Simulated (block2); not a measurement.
# DMRG/STO-3G run of O3 (ozone)

What is the vertical singlet–triplet gap of O3 (ozone) at DMRG/STO-3G? 

The results are computed with block2 0.5.4.

3 further runs of the same task are left out: 3 set aside as unsound or not needed.

**What is known from experiment.**

Q: Where does the antisymmetric stretch lie?
A: Infrared absorption in solid neon puts ν₃ at 1039 cm⁻¹ at 6.3 K [2] and at 1040.0 cm⁻¹ at 6.5 K [3]. Ozone formed when fragments of H₂O were deposited on a substrate at 10 K absorbs at 1040 cm⁻¹ [1]. These values agree within 1 cm⁻¹, although the surroundings differ.

Q: And the symmetric stretch?
A: A weak band at 1107 cm⁻¹, seen in neon at 6.3 K after laser vaporization of amorphous Mg₂SiO₄, is assigned to ν₁; the ν₁ + ν₃ combination was not seen [2].

Q: Can these bands be compared with harmonic frequencies?
A: Not directly. They are anharmonic fundamentals, and the harmonic values lie higher, by some 50 cm⁻¹ for ν₃ and 30 cm⁻¹ for ν₁.

Q: What are the rotational constants?
A: For gaseous ¹⁷O₃, high-resolution infrared spectra give A = 3.2955, B = 0.4154 and C = 0.3682 cm⁻¹ [4]. For ¹⁶O₃ the same paper quotes 3.5000, 0.4413 and 0.3909 cm⁻¹ from earlier work [4]. Both sets belong to the (001) state, with one quantum in ν₃, and so describe neither the ground state nor the equilibrium geometry. The heavier isotope accounts for the smaller constants of ¹⁷O₃.

Q: Where is the strong ultraviolet absorption?
A: The Hartley band was found at 257 nm in ozone ice, made at 22 K by irradiating a 1:1 mixture of solid O₂ and N₂ with 1 keV electrons [5]. This is a value for a molecular solid, not for the free molecule.

Sources

[1] "Water Formation through a Quantum Tunneling Surface Reaction, OH + H2, at 10 K" (2012, arXiv:1202.1035)
[2] "Cold condensation of dust in the ISM" (2015, arXiv:1502.00388)
[3] "Separate silicate and carbonaceous solids formed from mixed atomic and molecular species diffusing in neon ice" (2020, arXiv:2002.10728)
[4] "High Resolution Infrared Spectroscopy in Support of Ozone Atmospheric Monitoring and Validation of the Potential Energy Function" (2022, doi:10.3390/molecules27030911)
[5] "Vacuum ultraviolet photoabsorption spectroscopy of space-related ices: 1 keV electron irradiation of nitrogen- and oxygen-rich ices" (2020, arXiv:2008.01783)

The runs below aren't set against these values.

## (1) The structure to begin with

O3: 3 atoms, total charge 0, spin state singlet. SMILES: `O=[O+][O-]`. The shape is that of a PBE0-D4/def2-TZVP optimisation.

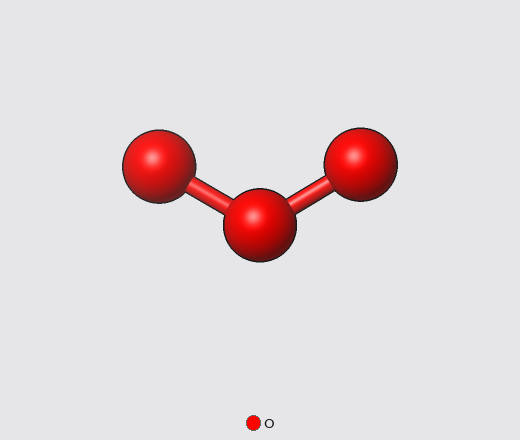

The structure, seen from a chosen angle (oxygen red).

## (2) A single-point energy at DMRG/STO-3G

File integrals.py:

```python
from pyscf import ao2mo, cc, dft, gto, mcscf, mp, scf
from pyscf.tools import fcidump

mol = gto.M(atom=[
    ("O", (0.848700, -0.535900, 0.409500)),
    ("O", (-0.228900, -0.317600, -0.159400)),
    ("O", (-0.619800, 0.853500, -0.250100)),
], basis="sto-3g", charge=0, verbose=3)
print("basis functions: %d" % (mol.nao))
mf = scf.RHF(mol)
mf.conv_tol = 1e-10
mf.max_cycle = 200
mf.kernel()
if not mf.converged:
    mf = mf.newton().run(mf.mo_coeff, mf.mo_occ)
print(f"SCF energy: {mf.e_tot:.10f}")
ref = mf
pt = mp.MP2(ref, frozen=3).run()
mycc = cc.CCSD(ref, frozen=3)
mycc.max_cycle = 150
mycc.kernel()
print("E(MP2): %.10f" % (pt.e_tot))
if mycc.converged:
    print("E(CCSD): %.10f" % (mycc.e_tot))
    print("E(CCSD(T)): %.10f" % (mycc.e_tot + mycc.ccsd_t()))
    print("T1 diagnostic: %.4f" % (mycc.get_t1_diagnostic()))
ks = dft.RKS(mol, xc="bhandhlyp").set(conv_tol=1e-9, verbose=3).run()
if ks.converged:
    print(f"E(BHLYP): {ks.e_tot:.8f}")
ks = dft.RKS(mol, xc="tpssh").set(conv_tol=1e-9, verbose=3).run()
if ks.converged:
    print(f"E(TPSSh): {ks.e_tot:.8f}")
ks = dft.RKS(mol, xc="camb3lyp").set(conv_tol=1e-9, verbose=3).run()
if ks.converged:
    print(f"E(CAM-B3LYP): {ks.e_tot:.8f}")
ks = dft.RKS(mol, xc="blyp").set(conv_tol=1e-9, verbose=3).run()
if ks.converged:
    print(f"E(BLYP): {ks.e_tot:.8f}")
ks = dft.RKS(mol, xc="b3lyp").set(conv_tol=1e-9, verbose=3).run()
if ks.converged:
    print(f"E(B3LYP): {ks.e_tot:.8f}")
occ_no, mo = mcscf.addons.make_natural_orbitals(mp.MP2(mf, frozen=3).run())
mf.mo_coeff = mo
cas = mcscf.CASCI(mf, 12, 18)
h1, ecore = cas.get_h1eff()
fcidump.from_integrals("FCIDUMP", h1, cas.get_h2eff(), 12, 18, nuc=ecore, ms=0)
ci = mcscf.CASCI(mf, 12, (9, 9))
ci.fix_spin_(ss=0)
ci.fcisolver.conv_tol = 1e-10
ci.fcisolver.max_cycle = 200
ci.kernel()
print(f"E(FCI): {ci.e_tot:.10f}")
```

File block.conf:

```
sym c1
orbitals FCIDUMP
nelec 18
spin 0
irrep 1
occ 2 2 2 2 2 2 2 2 2 0 0 0
cbias 0.1
schedule
0 25 1E-09 1E-04
4 50 1E-09 1E-04
8 100 1E-09 1E-05
11 100 1E-10 0.0
end
maxiter 17
sweep_tol 1E-06
noreorder
mem 1g
num_thrds 1
prefix ./tmp
outputlevel 1
onepdm
```

Launch:

```sh
$ python integrals.py && block2main block.conf
```

Log:

```text
$ python integrals.py
basis functions: 15
converged SCF energy = -221.281799943725
SCF energy: -221.2817999437
E(RMP2) = -221.491363289927  E_corr = -0.20956334620219
E(SCS-RMP2) = -221.494820398336  E_corr = -0.213020454611001
E(CCSD) = -221.5066178001522  E_corr = -0.2248178564275548
E(MP2): -221.4913632899
E(CCSD): -221.5066178002
CCSD(T) correction = -0.0169664212333588
E(CCSD(T)): -221.5235842214
T1 diagnostic: 0.0246
converged SCF energy = -222.215104911588
E(BHLYP): -222.21510491
converged SCF energy = -222.380271529847
E(TPSSh): -222.38027153
converged SCF energy = -222.224060712622
E(CAM-B3LYP): -222.22406071
converged SCF energy = -222.282603609216
E(BLYP): -222.28260361
converged SCF energy = -222.311832697924
E(B3LYP): -222.31183270
E(RMP2) = -221.491363289927  E_corr = -0.20956334620219
E(SCS-RMP2) = -221.494820398336  E_corr = -0.213020454611001
CASCI E = -221.527061718107  E(CI) = -85.9088702730546  S^2 = 0.0000000
E(FCI): -221.5270617181

$ block2main block.conf

********************************** INPUT START **********************************
sym                                                             c1
orbitals                                                   FCIDUMP
nelec                                                           18
spin                                                             0
irrep                                                            1
occ                                        2 2 2 2 2 2 2 2 2 0 0 0
cbias                                                          0.1
maxiter                                                         17
sweep_tol                                                    1E-06
noreorder
mem                                                             1g
num_thrds                                                        1
prefix                                                       ./tmp
outputlevel                                                      1
onepdm
schedule                  Sweep   0-   3 : Mmps =    25 Noise =    0.0001 DavTol =     1e-09
                          Sweep   4-   7 : Mmps =    50 Noise =    0.0001 DavTol =     1e-09
                          Sweep   8-  10 : Mmps =   100 Noise =     1e-05 DavTol =     1e-09
                          Sweep  11-  16 : Mmps =   100 Noise =         0 DavTol =     1e-10
********************************** INPUT END   **********************************

SPIN ADAPTED - REAL DOMAIN - DOUBLE PREC
qc mpo type =  QCTypes.Conventional
 UseMainStack = 0 MinDiskUsage = 1 MinMemUsage = 0 IBuf = 0 OBuf = 0
 FPCompression: prec = 1.00e-16 chunk = 1024
 IMain = 0 B / 66.8 MB DMain = 0 B / 343 MB ISeco = 0 B / 28.6 MB DSeco = 0 B / 515 MB
 OpenMP = 1 TBB = 0 BLIS = 0 MKL = GNU 2024.0.2 SeqType = Tasked AlignType = None MKLIntLen = 4
 THREADING = 2 layers : Global | Operator BatchedGEMM
 NUMBER : Global = 1 Operator = 1 Quanta = 0 MKL = 1
 COMPLEX = 1 SINGLE-PREC = 1 KSYMM = 0
read integral finished 0.007787007999922935
integral sym error =            0
MinMPOMemUsage =  False
MPS =  CCRRRRRRRRRR 0 2 < N=18 S=0 PG=0 >
GS INIT MPS BOND DIMS =       1     3    10    31    31    30    29    29    31    31    10     3     1
pre-mpo memory usage =  166 MB
build mpo start ...
build mpo finished ... Tread = 0.000 Twrite = 0.000 T = 0.014
simpl mpo start ...
simpl mpo finished ... Tread = 0.000 Twrite = 0.000 T = 0.050
GS MPO BOND DIMS =      16    23    35    50    69    92    69    50    35    23    16     1
build 1pdm mpo 0.11209475899977406
build identity mpo 0.1139640699998381
memory usage =  176 MB
para mpo finished 0.11481123899966406
env init finished 0.24086532999990595

Sweep =    0 | Direction =  forward | Bond dimension =   25 | Noise =  1.00e-04 | Dav threshold =  1.00e-09
Time elapsed =      0.853 | E =    -221.3196637097 | DW = 3.75302e-04

Sweep =    1 | Direction = backward | Bond dimension =   25 | Noise =  1.00e-04 | Dav threshold =  1.00e-09
Time elapsed =      1.196 | E =    -221.4296944379 | DE = -1.10e-01 | DW = 4.45062e-04

Sweep =    2 | Direction =  forward | Bond dimension =   25 | Noise =  1.00e-04 | Dav threshold =  1.00e-09
Time elapsed =      1.602 | E =    -221.4462145180 | DE = -1.65e-02 | DW = 4.97009e-04

Sweep =    3 | Direction = backward | Bond dimension =   25 | Noise =  1.00e-04 | Dav threshold =  1.00e-09
Time elapsed =      1.946 | E =    -221.4466664833 | DE = -4.52e-04 | DW = 5.03956e-04

Sweep =    4 | Direction =  forward | Bond dimension =   50 | Noise =  1.00e-04 | Dav threshold =  1.00e-09
Time elapsed =      2.424 | E =    -221.4506459792 | DE = -3.98e-03 | DW = 5.41200e-06

Sweep =    5 | Direction = backward | Bond dimension =   50 | Noise =  1.00e-04 | Dav threshold =  1.00e-09
Time elapsed =      3.060 | E =    -221.5224167371 | DE = -7.18e-02 | DW = 9.63487e-05

Sweep =    6 | Direction =  forward | Bond dimension =   50 | Noise =  1.00e-04 | Dav threshold =  1.00e-09
Time elapsed =      3.503 | E =    -221.5260847496 | DE = -3.67e-03 | DW = 1.81499e-04

Sweep =    7 | Direction = backward | Bond dimension =   50 | Noise =  1.00e-04 | Dav threshold =  1.00e-09
Time elapsed =      4.026 | E =    -221.5260847497 | DE = -7.99e-11 | DW = 1.99302e-04

Sweep =    8 | Direction =  forward | Bond dimension =  100 | Noise =  1.00e-05 | Dav threshold =  1.00e-09
Time elapsed =      4.785 | E =    -221.5268542271 | DE = -7.69e-04 | DW = 4.91322e-08

Sweep =    9 | Direction = backward | Bond dimension =  100 | Noise =  1.00e-05 | Dav threshold =  1.00e-09
Time elapsed =      5.785 | E =    -221.5270258819 | DE = -1.72e-04 | DW = 8.83986e-06

Sweep =   10 | Direction =  forward | Bond dimension =  100 | Noise =  1.00e-05 | Dav threshold =  1.00e-09
Time elapsed =      6.693 | E =    -221.5270551721 | DE = -2.93e-05 | DW = 6.16723e-06

Sweep =   11 | Direction = backward | Bond dimension =  100 | Noise =  0.00e+00 | Dav threshold =  1.00e-10
Time elapsed =      7.581 | E =    -221.5270551909 | DE = -1.88e-08 | DW = 6.11783e-06

Final canonical form =  CRRRRRRRRRRR 0
DMRG Energy = -221.527055190896419
npdm string = ['(C+D)0']

Build NPDM MPO | Nsites =    12 | Nmaxops =  2 | SymbolFree = T | Cutoff = 0.00e+00
 Site =     0 /    12 .. L =        4 R =        1 M =            0 Tmid = 0.000 T = 0.000
 Site =     1 /    12 .. L =        4 R =       23 M =           23 Tmid = 0.000 T = 0.000
 Site =     2 /    12 .. L =        4 R =       21 M =           21 Tmid = 0.000 T = 0.000
 Site =     3 /    12 .. L =        4 R =       19 M =           19 Tmid = 0.000 T = 0.000
 Site =     4 /    12 .. L =        4 R =       17 M =           17 Tmid = 0.000 T = 0.000
 Site =     5 /    12 .. L =        4 R =       15 M =           15 Tmid = 0.000 T = 0.000
 Site =     6 /    12 .. L =        4 R =       13 M =           13 Tmid = 0.000 T = 0.000
 Site =     7 /    12 .. L =        4 R =       11 M =           11 Tmid = 0.000 T = 0.000
 Site =     8 /    12 .. L =        4 R =        9 M =            9 Tmid = 0.000 T = 0.000
 Site =     9 /    12 .. L =        4 R =        7 M =            7 Tmid = 0.000 T = 0.000
 Site =    10 /    12 .. L =        4 R =        5 M =            5 Tmid = 0.000 T = 0.000
 Site =    11 /    12 .. L =        1 R =        4 M =            4 Tmid = 0.000 T = 0.000
Ttotal =      0.001

Expectation | Direction =  forward | BRA bond dimension =  100 | KET bond dimension =  100
Time elapsed =      0.142
NPDM Sorting | Nsites =    12 | Nmaxops =  2 | DotSite = 2 | SymbolFree = T | Compressed = T | LowMem = F | Mem = 1.12 KB
Ttotal =      0.000

DMRG OCC =   1.998 1.997 1.998 1.992 1.987 1.959 1.957 1.952 1.710 0.335 0.063 0.051
```

It took 20 s on 1 thread of Intel Xeon at 2.50GHz (Skylake/Cascade Lake), shared host; peak memory 0.2 GiB.

## (3) The triplet: a single-point energy at DMRG/STO-3G

File prepare.py:

```python
from pyscf import ao2mo, cc, dft, gto, mcscf, mp, scf
from pyscf.tools import fcidump

geom = [
    ("O", (0.848700, -0.535900, 0.409500)),
    ("O", (-0.228900, -0.317600, -0.159400)),
    ("O", (-0.619800, 0.853500, -0.250100)),
]
mol = gto.M(
    atom=geom,
    basis="sto-3g",
    spin=2,
    verbose=3,
    max_memory=2000,
)
print("basis functions          = %d" % (mol.nao))
mf = scf.ROHF(mol)
mf.conv_tol = 1e-10
mf.max_cycle = 200
mf.kernel()
if not mf.converged:
    mf = mf.newton().run(mf.mo_coeff, mf.mo_occ)
print("SCF energy               = %.10f" % (mf.e_tot))
# single-reference ladder for comparison
ref = scf.UHF(mol).run(mf.make_rdm1(), conv_tol=1e-10)
pt = mp.MP2(ref, frozen=3).run()
mycc = cc.CCSD(ref, frozen=3)
mycc.max_cycle = 150
mycc.kernel()
print(f"E(MP2)                   = {pt.e_tot:.10f}")
if mycc.converged:
    print(f"E(CCSD)                  = {mycc.e_tot:.10f}")
    print(f"E(CCSD(T))               = {mycc.e_tot + mycc.ccsd_t():.10f}")
# a few density functionals on the same geometry and basis
ks = dft.UKS(mol, xc="bhandhlyp").set(conv_tol=1e-9, verbose=3).run(mf.make_rdm1())
if ks.converged:
    print("E(BHLYP)                 = %.8f" % (ks.e_tot))
ks = dft.UKS(mol, xc="tpssh").set(conv_tol=1e-9, verbose=3).run(mf.make_rdm1())
if ks.converged:
    print("E(TPSSh)                 = %.8f" % (ks.e_tot))
ks = dft.UKS(mol, xc="camb3lyp").set(conv_tol=1e-9, verbose=3).run(mf.make_rdm1())
if ks.converged:
    print(f"E(CAM-B3LYP)             = {ks.e_tot:.8f}")
ks = dft.UKS(mol, xc="blyp").set(conv_tol=1e-9, verbose=3).run(mf.make_rdm1())
if ks.converged:
    print("E(BLYP)                  = %.8f" % (ks.e_tot))
ks = dft.UKS(mol, xc="b3lyp").set(conv_tol=1e-9, verbose=3).run(mf.make_rdm1())
if ks.converged:
    print(f"E(B3LYP)                 = {ks.e_tot:.8f}")
# natural orbitals of MP2 give a compact matrix product state
occ_no, mo = mcscf.addons.make_natural_orbitals(mp.MP2(mf.to_uhf(), frozen=3).run())
mf.mo_coeff = mo
# FCIDUMP for the DMRG program
cas = mcscf.CASCI(mf, 12, 18)
h1, ecore = cas.get_h1eff()
fcidump.from_integrals("FCIDUMP", h1, cas.get_h2eff(), 12, 18, nuc=ecore, ms=2)
# exact diagonalisation in the same space
ci = mcscf.CASCI(mf, 12, (10, 8))
ci.fix_spin_(ss=2)
ci.fcisolver.conv_tol = 1e-10
ci.fcisolver.max_cycle = 200
ci.kernel()
print(f"E(FCI)                   = {ci.e_tot:.10f}")
```

File dmrg.conf:

```
sym c1
orbitals FCIDUMP
nelec 18
spin 2
irrep 1
occ 2 2 2 2 2 2 2 2 1 1 0 0
cbias 0.2
schedule
0 25 1E-07 1E-04
2 50 1E-07 1E-04
5 100 1E-07 1E-05
9 100 1E-08 0.0
end
maxiter 15
sweep_tol 1E-06
gaopt default
mem 1g
num_thrds 1
prefix ./tmp
outputlevel 1
```

Launch:

```sh
$ python prepare.py && block2main dmrg.conf
```

Log:

```text
$ python prepare.py
basis functions          = 15
converged SCF energy = -221.266401019204
SCF energy               = -221.2664010192
converged SCF energy = -221.275445294141  <S^2> = 2.0355269  2S+1 = 3.0235919
E(UMP2) = -221.424286474594  E_corr = -0.148841180452915
E(SCS-UMP2) = -221.398674121152  E_corr = -0.123228827010882
E(UCCSD) = -221.4553704773432  E_corr = -0.1799251832019212
E(MP2)                   = -221.4242864746
E(CCSD)                  = -221.4553704773
UCCSD(T) correction = -0.0105113136572273
E(CCSD(T))               = -221.4658817910
converged SCF energy = -222.189798486859  <S^2> = 2.0137617  2S+1 = 3.0091605
E(BHLYP)                 = -222.18979849
converged SCF energy = -222.343383067379  <S^2> = 2.0046998  2S+1 = 3.0031316
E(TPSSh)                 = -222.34338307
converged SCF energy = -222.191548035672  <S^2> = 2.0077533  2S+1 = 3.0051644
E(CAM-B3LYP)             = -222.19154804

WARN: HOMO -0.0559912431691786 >= LUMO -0.0812904736421834

WARN: HOMO -0.0423325740832604 >= LUMO -0.0795293030826162

WARN: HOMO -0.0503052704058427 >= LUMO -0.0781092519247173

WARN: HOMO -0.0508317805792362 >= LUMO -0.0784176726004901

WARN: HOMO -0.0509103609286771 >= LUMO -0.0785015578046896

WARN: HOMO -0.0508399242237723 >= LUMO -0.0784168865771123

WARN: HOMO -0.0508393786904974 >= LUMO -0.078418234526233

WARN: HOMO -0.0508393464616962 >= LUMO -0.0784183234474387

WARN: HOMO -0.0508394034093477 >= LUMO -0.0784183865825112

converged SCF energy = -222.242043933483  <S^2> = 2.0019394  2S+1 = 3.0012926
E(BLYP)                  = -222.24204393
converged SCF energy = -222.277154608514  <S^2> = 2.0054657  2S+1 = 3.0036416
E(B3LYP)                 = -222.27715461
E(UMP2) = -221.423978453666  E_corr = -0.157577434462358
E(SCS-UMP2) = -221.396147237961  E_corr = -0.129746218756491
CASCI E = -221.468662635308  E(CI) = -85.8505632266784  S^2 = 2.0000000
E(FCI)                   = -221.4686626353

$ block2main dmrg.conf

********************************** INPUT START **********************************
sym                                                             c1
orbitals                                                   FCIDUMP
nelec                                                           18
spin                                                             2
irrep                                                            1
occ                                        2 2 2 2 2 2 2 2 1 1 0 0
cbias                                                          0.2
maxiter                                                         15
sweep_tol                                                    1E-06
gaopt                                                      default
mem                                                             1g
num_thrds                                                        1
prefix                                                       ./tmp
outputlevel                                                      1
schedule                  Sweep   0-   1 : Mmps =    25 Noise =    0.0001 DavTol =     1e-07
                          Sweep   2-   4 : Mmps =    50 Noise =    0.0001 DavTol =     1e-07
                          Sweep   5-   8 : Mmps =   100 Noise =     1e-05 DavTol =     1e-07
                          Sweep   9-  14 : Mmps =   100 Noise =         0 DavTol =     1e-08
********************************** INPUT END   **********************************

SPIN ADAPTED - REAL DOMAIN - DOUBLE PREC
qc mpo type =  QCTypes.Conventional
 UseMainStack = 0 MinDiskUsage = 1 MinMemUsage = 0 IBuf = 0 OBuf = 0
 FPCompression: prec = 1.00e-16 chunk = 1024
 IMain = 0 B / 66.8 MB DMain = 0 B / 343 MB ISeco = 0 B / 28.6 MB DSeco = 0 B / 515 MB
 OpenMP = 1 TBB = 0 BLIS = 0 MKL = GNU 2024.0.2 SeqType = Tasked AlignType = None MKLIntLen = 4
 THREADING = 2 layers : Global | Operator BatchedGEMM
 NUMBER : Global = 1 Operator = 1 Quanta = 0 MKL = 1
 COMPLEX = 1 SINGLE-PREC = 1 KSYMM = 0
using gaopt reorder =  [ 6  8  3  1  0  2  7  9  4  5 10 11]
read integral finished 4.090442660999997
integral sym error =            0
MinMPOMemUsage =  False
MPS =  CCRRRRRRRRRR 0 2 < N=18 S=1 PG=0 >
GS INIT MPS BOND DIMS =       1     3    10    30    33    32    31    32    30    33    16     4     1
pre-mpo memory usage =  167 MB
build mpo start ...
build mpo finished ... Tread = 0.000 Twrite = 0.000 T = 0.018
simpl mpo start ...
simpl mpo finished ... Tread = 0.000 Twrite = 0.000 T = 0.057
GS MPO BOND DIMS =      17    24    35    50    69    92    69    50    35    24    17     1
build 1pdm mpo 4.219827824999811
build identity mpo 4.223030631999791
memory usage =  179 MB
para mpo finished 4.225147753999863
env init finished 4.3678961880000315

Sweep =    0 | Direction =  forward | Bond dimension =   25 | Noise =  1.00e-04 | Dav threshold =  1.00e-07
Time elapsed =      0.996 | E =    -221.3641759975 | DW = 9.79737e-05

Sweep =    1 | Direction = backward | Bond dimension =   25 | Noise =  1.00e-04 | Dav threshold =  1.00e-07
Time elapsed =      1.470 | E =    -221.4321605342 | DE = -6.80e-02 | DW = 1.37620e-05

Sweep =    2 | Direction =  forward | Bond dimension =   50 | Noise =  1.00e-04 | Dav threshold =  1.00e-07
Time elapsed =      2.283 | E =    -221.4680285907 | DE = -3.59e-02 | DW = 2.21989e-05

Sweep =    3 | Direction = backward | Bond dimension =   50 | Noise =  1.00e-04 | Dav threshold =  1.00e-07
Time elapsed =      3.153 | E =    -221.4685987215 | DE = -5.70e-04 | DW = 6.40113e-06

Sweep =    4 | Direction =  forward | Bond dimension =   50 | Noise =  1.00e-04 | Dav threshold =  1.00e-07
Time elapsed =      3.863 | E =    -221.4686028186 | DE = -4.10e-06 | DW = 3.18779e-05

Sweep =    5 | Direction = backward | Bond dimension =  100 | Noise =  1.00e-05 | Dav threshold =  1.00e-07
Time elapsed =      4.929 | E =    -221.4686603931 | DE = -5.76e-05 | DW = 9.17781e-08

Sweep =    6 | Direction =  forward | Bond dimension =  100 | Noise =  1.00e-05 | Dav threshold =  1.00e-07
Time elapsed =      6.043 | E =    -221.4686616492 | DE = -1.26e-06 | DW = 5.08013e-07

Sweep =    7 | Direction = backward | Bond dimension =  100 | Noise =  1.00e-05 | Dav threshold =  1.00e-07
Time elapsed =      7.275 | E =    -221.4686622701 | DE = -6.21e-07 | DW = 1.35098e-07

Sweep =    8 | Direction =  forward | Bond dimension =  100 | Noise =  1.00e-05 | Dav threshold =  1.00e-07
Time elapsed =      8.320 | E =    -221.4686622640 | DE = 6.19e-09 | DW = 5.08515e-07

Sweep =    9 | Direction = backward | Bond dimension =  100 | Noise =  0.00e+00 | Dav threshold =  1.00e-08
Time elapsed =      9.356 | E =    -221.4686624038 | DE = -1.40e-07 | DW = 5.23418e-08

Final canonical form =  CRRRRRRRRRRR 0
DMRG Energy = -221.468662403772697
```

It took 31 s on 1 thread of Intel Xeon at 2.50GHz (Skylake/Cascade Lake), shared host; peak memory 0.21 GiB.

## (4) Summary of results

At DMRG/STO-3G, 3 core orbitals frozen:

| quantity | value |
| --- | --- |
| run 1, DMRG/STO-3G: total energy | -221.52706 Eh |
| run 1, DMRG/STO-3G: T1 diagnostic of the CCSD step | 0.025 |
| triplet: total energy | -221.46866 Eh |
| vertical energy of the triplet above the singlet | 1.589 eV |

In words: At this shape the triplet lies 1.59 eV (153 kJ/mol) above the singlet. In a minimal basis such a difference can be off by several eV, whatever the method. The T1 diagnostic (run 1, DMRG/STO-3G) of 0.025 is above the customary mark for such species, so a single reference may not serve.
